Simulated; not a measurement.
# PbSe: crystal structure

Clausthalite (PbSe), cubic, space group Fm3̄m (No. 225), with a = 6.218 Å. The picture shows the structure after relaxing cell and atoms with PBE.

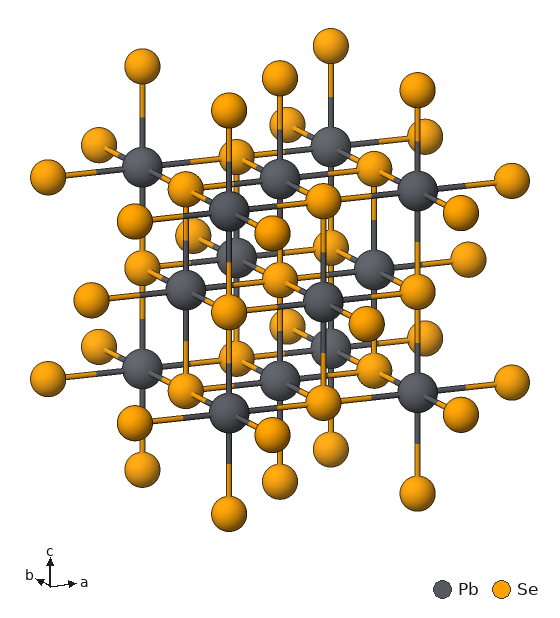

Atoms beyond the cell are drawn where they complete the neighbours of those inside.

Each Pb has six Se neighbours, 3.11 Å away, at the corners of a regular octahedron. The PbSe₆ octahedra share edges and corners with one another. Each Se is bound to six Pb. Taken together, the bonds run through the whole crystal in three dimensions.

With 4 formula units in a cell of 240.4 Å³ the density is 7.91 g/cm³.

Measured cost: 7.5 s on 4 threads of Arm Neoverse V1, shared host (cell relaxation, PBE, PbSe, 2 atoms, k-mesh 12×12×12, cutoff 420 eV).
